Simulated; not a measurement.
**Single-point calculation, with input and output: C4H12Pb**

The run: single-point calculation of C4H12Pb, multiplicity 3. Method and program: UKS r2SCAN0/def2-mTZVPP.

The geometry comes from this level: B3LYP-D4/def2-SVP.

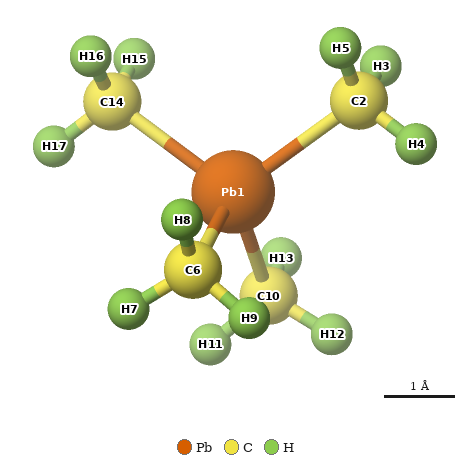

**Figure 1.** The structure as given in the input (ball-and-stick view, seen at a tilt; atoms are numbered from 1 in the order of the input). Sticks mark near contacts. Bond lengths as drawn: C–H 1.10 Å and C–Pb 2.27 Å.

**Input**
```yaml
crystal:
  periodic: [false, false, false]
  atoms:
    - {symbol: Pb, position_ang: [0.000004, 0.000000, -0.000172]}
    - {symbol: C, position_ang: [-0.001892, -0.015290, 2.269282]}
    - {symbol: H, position_ang: [-1.037763, 0.040964, 2.631917]}
    - {symbol: H, position_ang: [0.566434, 0.849493, 2.639204]}
    - {symbol: H, position_ang: [0.464564, -0.944040, 2.626386]}
    - {symbol: C, position_ang: [2.140314, 0.006612, -0.755038]}
    - {symbol: H, position_ang: [2.138957, -0.077106, -1.850796]}
    - {symbol: H, position_ang: [2.681662, -0.845176, -0.320197]}
    - {symbol: H, position_ang: [2.627848, 0.945270, -0.456878]}
    - {symbol: C, position_ang: [-1.070692, 1.857623, -0.744287]}
    - {symbol: H, position_ang: [-0.977908, 1.917474, -1.837674]}
    - {symbol: H, position_ang: [-0.616114, 2.746899, -0.285770]}
    - {symbol: H, position_ang: [-2.132345, 1.800501, -0.466225]}
    - {symbol: C, position_ang: [-1.067643, -1.848886, -0.769976]}
    - {symbol: H, position_ang: [-2.070034, -1.902399, -0.322715]}
    - {symbol: H, position_ang: [-0.491442, -2.742779, -0.493154]}
    - {symbol: H, position_ang: [-1.153959, -1.789192, -1.863906]}
basis:
  gaussian: {orbitals: def2-mTZVPP, nuclear_model: gaussian}
magnetization: {spin_polarized: true, initial_magnetization: 2}
hamiltonian: {xc: {name: r2SCAN0}}
scf: {omitted_lower_state_checks: [starts]}
```

Machine: 4 threads of Intel Xeon @ 2.70GHz, 180 GiB of memory available, shared host.

Launch command:
```bash
dft run in.yaml --threads 4 --pin off --events-out ev --progress --plain --max-ram 4787MiB
```

**What the program printed**
```
Functional definition: r2SCAN0
  name "r2SCAN0"
  cite "Bursch, Neugebauer, Ehlert & Grimme, J. Chem. Phys. 156, 134105 (2022) doi:10.1063/5.0086040"
  cite "Furness, Kaplan, Ning, Perdew & Sun, J. Phys. Chem. Lett. 11, 8208 (2020) doi:10.1021/acs.jpclett.0c02405"
  cite "Furness, Kaplan, Ning, Perdew & Sun, J. Phys. Chem. Lett. 11, 9248 (2020) doi:10.1021/acs.jpclett.0c03077"
  parent r2scan
  parameter a = 0.25
  parameter k0 = 0.174
  parameter k1 = 0.065
  parameter a1 = 4.9479
  exchange = (1 - a)*r2scan_x(k0 = k0, k1 = k1, a1 = a1) + a*exact_x
  correlation = r2scan_c
these checks for a lower state are left out or cut short: starts
1849 factors; their error is unknown
mean field evaluation 1: about -9571.5514 eV, gradient 5.3e1 eV
mean field evaluation 2: about -9564.3474 eV, gradient 5.9e1 eV
mean field evaluation 4: about -9584.7566 eV, gradient 2.7e0 eV
mean field evaluation 8: about -9584.8330 eV, gradient 3.5e-1 eV
mean field evaluation 16: about -9584.8803 eV, gradient 5.6e-2 eV
mean field evaluation 32: about -9584.8808 eV, gradient 1.2e-4 eV
mean field -9584.88075611 eV, -352.2378709214 hartree, gradient 1.3e-5 eV, S^2 2.017354; 0 other end points of the search recorded, 0 dependent functions left out
reference -9584.88077164 eV, -352.2378714924 hartree; 30, 28 occupied and 142, 144 virtual orbitals, 1849 factors
Total energy: -9584.88077164 eV, -352.2378714924 hartree
Checks for a lower state left out: starts
```

**Key numbers**

- outcome: converged
- total energy: −9584.8808 eV
- ⟨S²⟩: 2.017
- SCF solution under orbital rotations: stable
- wall time: 21 s (CPU time 76 s)
- peak memory: 1.1 GiB
